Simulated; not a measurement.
# Geometry relaxation of ReB2 (part 1 of 2)

The run: geometry relaxation of ReB2 (6 atoms in the cell). Method and program: DFT PBE, spin-orbit coupling, plane waves, PAW.

The structure derives from an entry of the Crystallography Open Database.

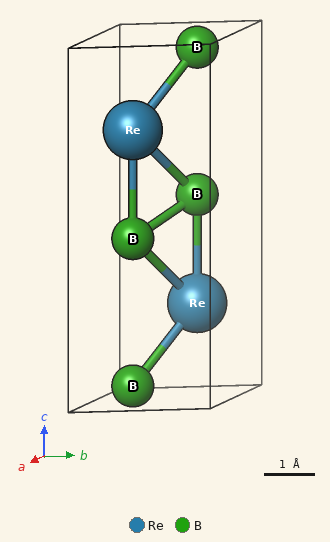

Fig. 1: The structure as given in the input (ball-and-stick view of the cell of the calculation, seen slightly off an axis). An atom can appear more than once, as a periodic image. Near neighbours in the periodic cell (some may lie outside the picture): Re has 8 B at 2.23 to 2.26 Å; B has 3 B at 1.83 Å and 4 Re at 2.23 to 2.26 Å.

## Key numbers

| quantity | value |
| --- | --- |
| outcome | converged |
| space group (tolerance 0.01 Å) | P6₃/mmc (194) |
| electrons treated | 42 |
| free energy | −22416.0845 eV |
| Fermi energy | 18.273 eV |
| gap on the k-point mesh | none (metallic) |
| net moment of the cell | 0.00 μB |
| integrated absolute moment | 0.00 μB |
| pressure | −0.03 GPa |
| final volume | 54.95 Å³ |
| largest force (length of the vector) at the end | under 0.001 eV/Å |
| final cell | a = 2.909 Å, b = 2.909 Å, c = 7.497 Å, α = 90.00°, β = 90.00°, γ = 120.00° |
| hardware | 4 threads of Arm Neoverse V1, 24 GiB of memory available, shared host |
| wall time | 51 s (CPU time 3.3 min) |
| peak memory | 0.72 GiB |

## Input
```yaml
crystal:
  lattice:
    - [2.9097357688, 0.0, 0.0]
    - [-1.4548678844, 2.5199050941, 0.0]
    - [0.0, 0.0, 7.4945287324]
  atoms:
    - { symbol: Re, position: [0.3333333333, 0.6666666667, 0.25] }
    - { symbol: Re, position: [0.6666666667, 0.3333333333, 0.75] }
    - { symbol: B, position: [0.3333333333, 0.6666666667, 0.5478276403] }
    - { symbol: B, position: [0.6666666667, 0.3333333333, 0.0478276403] }
    - { symbol: B, position: [0.3333333333, 0.6666666667, 0.9521723597] }
    - { symbol: B, position: [0.6666666667, 0.3333333333, 0.4521723597] }
basis:
  ecutwfc: 420
  ecutrho_ratio: 4
kpoints:
  mp_grid: { grid: [12, 12, 4] }
hamiltonian:
  xc: pbe
scf:
  occupations: { method: gaussian, width: 0.05 }
output:
  forces: true
  stress: true
  eigenvalues: true
  populations: true
magnetization:
  noncollinear: true
  spin_orbit: true
relax:
  f_tol: 0.02
  max_steps: 40
  cell: { stress_tol: 0.2, fix: [volume] }
```

Run as:
```bash
dft run input.yaml --threads 4 --pin off --max-ram 7168MiB --backend cpu --events-out ev --progress --plain --runs-dir out
```

## Log
```
Engine: dft, aarch64-unknown-linux-gnu
Pseudopotentials: kind: paw_fr
Pseudopotential: Re, paw_fr, valence charge 15, recommended cutoff 420 eV (normal), Re.paw#standard-fr
Pseudopotential: B, paw_fr, valence charge 3, recommended cutoff 420 eV (normal), B.paw#standard-fr
Functional definition: PBE
  parameter kappa = 0.804
  parameter beta = 0.06672455060314922
  exchange = pbe_x(kappa = kappa, mu = beta*pi^2/3)
  correlation = pbe_c(beta = beta)
non-collinear run that drives no moment, with spin-orbit: no starting moment large enough to seed its density (crystal.atoms[].spin), no starting occupations that ask for one, no magnetisation constraint and no magnetic field, so the semilocal B_xc is pinned to zero
Crystal: 6 atoms, lattice volume = 54.952 Å³
Basis set: ecut = 420 eV, 1069 PW (Γ), exchange–correlation on 40×40×108 points (8 copies of the dense FFT grid, shifted against one another)
Bands: 54, of which v1, the nominal top of the filled ones, is band 42 counted from 1 (41 counted from 0)
Symmetry: 24 space group operations + 24 with time reversal
Magnetic group: BNS 194.264 (UNI 1494), of the structure as read, at distance tolerance 3.8e-5 Å
k-points: 57 of 576
Projection manifold: j_resolved (fully-relativistic pseudo-atomic orbitals)
Non-local potential: Re, projectors of the file, l = 0: 3, l = 1: 4, l = 2: 4, l = 3: 2
Non-local potential: B, projectors of the file, l = 0: 2, l = 1: 4, l = 2: 2
PAW form: soft (Blöchl's): semilocal exchange-correlation on the pseudo side does not see the compensation charge
PAW one-centre angular grid: Re, 590 points (default); XC on 64 Gauss nodes
PAW one-centre angular grid: B, 110 points (default); XC on 64 Gauss nodes
Initial density: superposition of atomic densities (chi_scale 0.1, normalization cell, long waves kept (reshape's long-wave potential 0.00 eV rms))
Initial wavefunctions: pseudopotential atomic-orbital guess
Functional: x = pbe(κ = 0.804, μ = 0.2195149727645171), c = pbe(β = 0.06672455060314922)
SCF iter   1: F=—  HF=-22418.597357 eV  |F-HF|=—  |Δ(HF+E_count)|=         —  Δρ=1.05e-1  dr2=1.02e1  dr2_m=0.00e0 (ungated)  ethr=3.10e-3  |M|=0.00e0 ∫|m|=0.00e0 μB  |m|>n=0.0e0 m-floor=0.0e0 τ_xc=0.0e0  β_m=0.30  ⟨swp⟩=5.5  Hψ=7499  notcnv=0  defer=64
preconditioner: auto → Kerker (q_TF=auto, 2.609 Å⁻¹)  [metal: Δε(μ)=0.013 eV  Ē_g=9.261 eV  σ=0.050 eV  W_gap=0.15  n_scr=12 (ndim 8)  ℏωp=25.5 eV  f_vac=0.000  D(μ)=2.06/eV (n_scr^D=12)]
spin=Noncollinear: Kerker preconditioning applied to the charge; magnetization (m_x, m_y, m_z) channels mix plain (no charge-response kernel on spin).
SCF iter   2: F=—  HF=-22416.960402 eV  |F-HF|=—  |Δ(HF+E_count)|=    1.64e0  Δρ=6.42e-2  dr2=3.55e0  dr2_m=0.00e0 (ungated)  ethr=3.10e-3  |M|=0.00e0 ∫|m|=0.00e0 μB  |m|>n=0.0e0 m-floor=0.0e0 τ_xc=0.0e0  β_m=0.51  ⟨swp⟩=2.2  Hψ=2553  notcnv=0  defer=372
preconditioner: auto → none  [insulator: Δε(μ)=0.123 eV  Ē_g=9.016 eV  σ=0.050 eV  W_gap=0.80  n_scr=12 (ndim 8)  ℏωp=25.5 eV  f_vac=0.000  D(μ)=0.53/eV (n_scr^D=2)  ε∞_Penn≈9.0]
SCF iter   3: F=—  HF=-22416.088254 eV  |F-HF|=—  |Δ(HF+E_count)|=   8.72e-1  Δρ=9.80e-3  dr2=3.45e-2  dr2_m=0.00e0 (ungated)  ethr=3.10e-3  |M|=0.00e0 ∫|m|=0.00e0 μB  |m|>n=0.0e0 m-floor=0.0e0 τ_xc=0.0e0  β_m=0.68  ⟨swp⟩=2.5  Hψ=2308  notcnv=0  defer=372
SCF iter   4: F=—  HF=-22416.084664 eV  |F-HF|=—  |Δ(HF+E_count)|=   3.59e-3  Δρ=2.01e-3  dr2=2.93e-3  dr2_m=0.00e0 (ungated)  ethr=8.22e-5  |M|=0.00e0 ∫|m|=0.00e0 μB  |m|>n=0.0e0 m-floor=0.0e0 τ_xc=0.0e0  β_m=0.72  ⟨swp⟩=2.5  Hψ=2692  notcnv=0  defer=362
SCF iter   5: F=—  HF=-22416.084149 eV  |F-HF|=—  |Δ(HF+E_count)|=   5.15e-4  Δρ=6.01e-4  dr2=2.91e-4  dr2_m=0.00e0 (ungated)  ethr=6.98e-6  |M|=0.00e0 ∫|m|=0.00e0 μB  |m|>n=0.0e0 m-floor=0.0e0 τ_xc=0.0e0  β_m=0.73  ⟨swp⟩=2.0  Hψ=2099  notcnv=0  defer=362
SCF iter   6: F=—  HF=-22416.084111 eV  |F-HF|=—  |Δ(HF+E_count)|=   3.82e-5  Δρ=9.21e-5  dr2=5.22e-6  dr2_m=0.00e0 (ungated)  ethr=6.92e-7  |M|=0.00e0 ∫|m|=0.00e0 μB  |m|>n=0.0e0 m-floor=0.0e0 τ_xc=0.0e0  β_m=0.74  ⟨swp⟩=2.0  Hψ=1931  notcnv=0  defer=362
SCF iter   7: F=—  HF=-22416.084115 eV  |F-HF|=—  |Δ(HF+E_count)|=   3.42e-6  Δρ=1.39e-5  dr2=6.83e-8  dr2_m=0.00e0 (ungated)  ethr=2.38e-10  |M|=0.00e0 ∫|m|=0.00e0 μB  |m|>n=0.0e0 m-floor=0.0e0 τ_xc=0.0e0  β_m=0.82  ⟨swp⟩=10.7  Hψ=8087  notcnv=0
SCF iter   8: F=-22416.084115 eV  HF=-22416.084115 eV  |F-HF|=1.96e-10  |Δ(HF+E_count)|=   2.91e-8  Δρ=1.66e-6  dr2=9.10e-10  dr2_m=0.00e0 (ungated)  ethr=1.63e-10  |M|=0.00e0 ∫|m|=0.00e0 μB  |m|>n=0.0e0 m-floor=0.0e0 τ_xc=0.0e0  ⟨swp⟩=2.0  Hψ=4612  notcnv=0
SCF 1 converged in 8 iterations: F = -22416.084115 eV  dr2 = 9.10e-10
  greatest PAW one-centre occupation: 1.000 electrons in one spin orbital (limit 2), on the Re atom at site 1 (counted from 0), in its partial waves of l = 0
relax step   1: F+E_penalty+E_count = -22416.08411456 eV  Δ(F+E_penalty+E_count) = +0.000e0 eV  max|allowed force component| = 6.790e-2 eV/Å  Δτ_max = 0.0000 Å  P = -0.002 GPa  Ω = 54.952 Å³  fix = [volume]  reactions: volume -0.002 GPa  (8 SCF iters, dr2 threshold 1.00e-7 eV, accepted)
Projection manifold: j_resolved (fully-relativistic pseudo-atomic orbitals)
Initial density: handed on by an earlier stage of this run
Initial wavefunctions: those handed on with the density
iter 1 solved again at ethr=2.08e-7 eV; its pass at ethr=3.10e-3 eV (dr2=8.73e-5 eV) is discarded
SCF iter   1: F=—  HF=-22416.084472 eV  |F-HF|=—  |Δ(HF+E_count)|=         —  Δρ=3.25e-4  dr2=8.52e-5  dr2_m=0.00e0 (ungated)  ethr=2.08e-7  |M|=0.00e0 ∫|m|=0.00e0 μB  |m|>n=0.0e0 m-floor=0.0e0 τ_xc=0.0e0  β_m=0.30  ⟨swp⟩=2.2  Hψ=5165  notcnv=0
preconditioner: auto → Kerker (q_TF=auto, 2.609 Å⁻¹)  [metal: Δε(μ)=0.020 eV  Ē_g=8.748 eV  σ=0.050 eV  W_gap=0.22  n_scr=12 (ndim 8)  ℏωp=25.5 eV  f_vac=0.000  D(μ)=2.38/eV (n_scr^D=24)]
spin=Noncollinear: Kerker preconditioning applied to the charge; magnetization (m_x, m_y, m_z) channels mix plain (no charge-response kernel on spin).
SCF iter   2: F=—  HF=-22416.084461 eV  |F-HF|=—  |Δ(HF+E_count)|=   1.10e-5  Δρ=2.26e-4  dr2=3.76e-5  dr2_m=0.00e0 (ungated)  ethr=2.03e-7  |M|=0.00e0 ∫|m|=0.00e0 μB  |m|>n=0.0e0 m-floor=0.0e0 τ_xc=0.0e0  β_m=0.60  ⟨swp⟩=1.0  Hψ=1539  notcnv=0
SCF iter   3: F=—  HF=-22416.084450 eV  |F-HF|=—  |Δ(HF+E_count)|=   1.03e-5  Δρ=4.79e-5  dr2=1.58e-6  dr2_m=0.00e0 (ungated)  ethr=8.95e-8  |M|=0.00e0 ∫|m|=0.00e0 μB  |m|>n=0.0e0 m-floor=0.0e0 τ_xc=0.0e0  β_m=0.74  ⟨swp⟩=2.4  Hψ=2222  notcnv=0
SCF iter   4: F=-22416.084450 eV  HF=-22416.084450 eV  |F-HF|=1.46e-9  |Δ(HF+E_count)|=   6.24e-7  Δρ=6.87e-6  dr2=1.60e-8  dr2_m=0.00e0 (ungated)  ethr=6.86e-10  |M|=0.00e0 ∫|m|=0.00e0 μB  |m|>n=0.0e0 m-floor=0.0e0 τ_xc=0.0e0  ⟨swp⟩=6.4  Hψ=6509  notcnv=0
SCF 2 converged in 4 iterations: F = -22416.084450 eV  dr2 = 1.60e-8
relax step   2: F+E_penalty+E_count = -22416.08444967 eV  Δ(F+E_penalty+E_count) = -3.351e-4 eV  max|allowed force component| = 3.032e-2 eV/Å  Δτ_max = 0.0017 Å  P = -0.038 GPa  Ω = 54.952 Å³  energy of the carried Pulay correction = +1.733e-16 eV  fix = [volume]  reactions: volume -0.038 GPa  (4 SCF iters, dr2 threshold 2.88e-7 eV, accepted)
Projection manifold: j_resolved (fully-relativistic pseudo-atomic orbitals)
iter 1 solved again at ethr=3.11e-7 eV; its pass at ethr=3.10e-3 eV (dr2=1.30e-4 eV) is discarded
SCF iter   1: F=—  HF=-22416.084509 eV  |F-HF|=—  |Δ(HF+E_count)|=         —  Δρ=3.61e-4  dr2=1.36e-4  dr2_m=0.00e0 (ungated)  ethr=3.11e-7  |M|=0.00e0 ∫|m|=0.00e0 μB  |m|>n=0.0e0 m-floor=0.0e0 τ_xc=0.0e0  β_m=0.30  ⟨swp⟩=2.2  Hψ=5361  notcnv=0
preconditioner: auto → Kerker (q_TF=auto, 2.609 Å⁻¹)  [metal: Δε(μ)=0.020 eV  Ē_g=8.747 eV  σ=0.050 eV  W_gap=0.21  n_scr=12 (ndim 8)  ℏωp=25.5 eV  f_vac=0.000  D(μ)=2.38/eV (n_scr^D=24)]
spin=Noncollinear: Kerker preconditioning applied to the charge; magnetization (m_x, m_y, m_z) channels mix plain (no charge-response kernel on spin).
SCF iter   2: F=—  HF=-22416.084495 eV  |F-HF|=—  |Δ(HF+E_count)|=   1.32e-5  Δρ=2.52e-4  dr2=6.24e-5  dr2_m=0.00e0 (ungated)  ethr=3.11e-7  |M|=0.00e0 ∫|m|=0.00e0 μB  |m|>n=0.0e0 m-floor=0.0e0 τ_xc=0.0e0  β_m=0.61  ⟨swp⟩=1.0  Hψ=1539  notcnv=0
SCF iter   3: F=—  HF=-22416.084478 eV  |F-HF|=—  |Δ(HF+E_count)|=   1.74e-5  Δρ=5.47e-5  dr2=2.68e-6  dr2_m=0.00e0 (ungated)  ethr=1.49e-7  |M|=0.00e0 ∫|m|=0.00e0 μB  |m|>n=0.0e0 m-floor=0.0e0 τ_xc=0.0e0  β_m=0.72  ⟨swp⟩=2.6  Hψ=2274  notcnv=0
SCF iter   4: F=—  HF=-22416.084472 eV  |F-HF|=—  |Δ(HF+E_count)|=   6.17e-6  Δρ=1.05e-5  dr2=3.24e-8  dr2_m=0.00e0 (ungated)  ethr=1.37e-10  |M|=0.00e0 ∫|m|=0.00e0 μB  |m|>n=0.0e0 m-floor=0.0e0 τ_xc=0.0e0  β_m=0.86  ⟨swp⟩=4.5  Hψ=6856  notcnv=0
SCF iter   5: F=-22416.084472 eV  HF=-22416.084472 eV  |F-HF|=1.51e-9  |Δ(HF+E_count)|=   1.31e-9  Δρ=1.90e-6  dr2=2.92e-9  dr2_m=0.00e0 (ungated)  ethr=7.71e-11  |M|=0.00e0 ∫|m|=0.00e0 μB  |m|>n=0.0e0 m-floor=0.0e0 τ_xc=0.0e0  ⟨swp⟩=2.0  Hψ=4582  notcnv=0
SCF 3 converged in 5 iterations: F = -22416.084472 eV  dr2 = 2.92e-9
relax step   3: F+E_penalty+E_count = -22416.08447185 eV  Δ(F+E_penalty+E_count) = -2.217e-5 eV  max|allowed force component| = 1.103e-2 eV/Å  Δτ_max = 0.0016 Å  P = +0.022 GPa  Ω = 54.952 Å³  energy of the carried Pulay correction = +5.776e-17 eV  fix = [volume]  reactions: volume +0.022 GPa  (5 SCF iters, dr2 threshold 5.75e-8 eV, accepted)
Projection manifold: j_resolved (fully-relativistic pseudo-atomic orbitals)
iter 1 solved again at ethr=3.60e-8 eV; its pass at ethr=3.10e-3 eV (dr2=1.51e-5 eV) is discarded
SCF iter   1: F=—  HF=-22416.084532 eV  |F-HF|=—  |Δ(HF+E_count)|=         —  Δρ=1.39e-4  dr2=1.79e-5  dr2_m=0.00e0 (ungated)  ethr=3.60e-8  |M|=0.00e0 ∫|m|=0.00e0 μB  |m|>n=0.0e0 m-floor=0.0e0 τ_xc=0.0e0  β_m=0.30  ⟨swp⟩=2.6  Hψ=5946  notcnv=0
preconditioner: auto → Kerker (q_TF=auto, 2.609 Å⁻¹)  [metal: Δε(μ)=0.021 eV  Ē_g=8.745 eV  σ=0.050 eV  W_gap=0.23  n_scr=12 (ndim 8)  ℏωp=25.5 eV  f_vac=0.000  D(μ)=2.39/eV (n_scr^D=24)]
spin=Noncollinear: Kerker preconditioning applied to the charge; magnetization (m_x, m_y, m_z) channels mix plain (no charge-response kernel on spin).
SCF iter   2: F=—  HF=-22416.084529 eV  |F-HF|=—  |Δ(HF+E_count)|=   2.55e-6  Δρ=9.84e-5  dr2=8.54e-6  dr2_m=0.00e0 (ungated)  ethr=3.60e-8  |M|=0.00e0 ∫|m|=0.00e0 μB  |m|>n=0.0e0 m-floor=0.0e0 τ_xc=0.0e0  β_m=0.64  ⟨swp⟩=1.0  Hψ=1539  notcnv=0
SCF iter   3: F=-22416.084526 eV  HF=-22416.084526 eV  |F-HF|=2.76e-7  |Δ(HF+E_count)|=   2.80e-6  Δρ=1.94e-5  dr2=3.65e-7  dr2_m=0.00e0 (ungated)  ethr=9.32e-10  |M|=0.00e0 ∫|m|=0.00e0 μB  |m|>n=0.0e0 m-floor=0.0e0 τ_xc=0.0e0  ⟨swp⟩=4.5  Hψ=6552  notcnv=0
SCF 4 converged in 3 iterations: F = -22416.084526 eV  dr2 = 3.65e-7
relax step   4: F+E_penalty+E_count = -22416.08452610 eV  Δ(F+E_penalty+E_count) = -5.425e-5 eV  max|allowed force component| = 2.292e-4 eV/Å  Δτ_max = 0.0003 Å  P = -0.031 GPa  Ω = 54.952 Å³  energy of the carried Pulay correction = +1.733e-16 eV  fix = [volume]  reactions: volume -0.031 GPa  (3 SCF iters, dr2 threshold 3.92e-7 eV, accepted)
Projection manifold: j_resolved (fully-relativistic pseudo-atomic orbitals)
Initial wavefunctions: pseudopotential atomic-orbital guess (no wavefunctions were taken with the density)
iter 1 solved again at ethr=2.57e-9 eV; its pass at ethr=3.10e-3 eV (dr2=1.08e-6 eV) is discarded
SCF iter   1: F=—  HF=-22416.084514 eV  |F-HF|=—  |Δ(HF+E_count)|=         —  Δρ=1.96e-5  dr2=3.66e-7  dr2_m=0.00e0 (ungated)  ethr=2.57e-9  |M|=0.00e0 ∫|m|=0.00e0 μB  |m|>n=0.0e0 m-floor=0.0e0 τ_xc=0.0e0  β_m=0.30  ⟨swp⟩=4.2  Hψ=12456  notcnv=0
spin=Noncollinear: Kerker preconditioning applied to the charge; magnetization (m_x, m_y, m_z) channels mix plain (no charge-response kernel on spin).
SCF iter   2: F=—  HF=-22416.084514 eV  |F-HF|=—  |Δ(HF+E_count)|=   1.11e-7  Δρ=1.53e-5  dr2=2.15e-7  dr2_m=0.00e0 (ungated)  ethr=8.72e-10  |M|=0.00e0 ∫|m|=0.00e0 μB  |m|>n=0.0e0 m-floor=0.0e0 τ_xc=0.0e0  β_m=0.65  ⟨swp⟩=1.0  Hψ=1539  notcnv=0
SCF iter   3: F=—  HF=-22416.084514 eV  |F-HF|=—  |Δ(HF+E_count)|=   7.85e-8  Δρ=1.55e-6  dr2=1.48e-9  dr2_m=0.00e0 (ungated)  ethr=5.12e-10  |M|=0.00e0 ∫|m|=0.00e0 μB  |m|>n=0.0e0 m-floor=0.0e0 τ_xc=0.0e0  β_m=0.68  ⟨swp⟩=2.0  Hψ=2199  notcnv=0
SCF iter   4: F=-22416.084514 eV  HF=-22416.084514 eV  |F-HF|=3.64e-12  |Δ(HF+E_count)|=  2.55e-10  Δρ=7.07e-7  dr2=1.63e-10  dr2_m=0.00e0 (ungated)  ethr=2.29e-12  |M|=0.00e0 ∫|m|=0.00e0 μB  |m|>n=0.0e0 m-floor=0.0e0 τ_xc=0.0e0  ⟨swp⟩=5.2  Hψ=5344  notcnv=0
SCF 5 converged in 4 iterations: F = -22416.084514 eV  dr2 = 1.63e-10
relax step   5: F+E_penalty+E_count = -22416.08451427 eV  Δ(F+E_penalty+E_count) = +1.183e-5 eV  max|allowed force component| = 2.306e-4 eV/Å  Δτ_max = 0.0000 Å  P = -0.032 GPa  Ω = 54.952 Å³  fix = [volume]  reactions: volume -0.032 GPa  stress off target by 2.77e-4 GPa on what of the cell is left free  SCF on the basis re-selected at this cell (its energy is not comparable with the rows above)  (4 SCF iters)
```
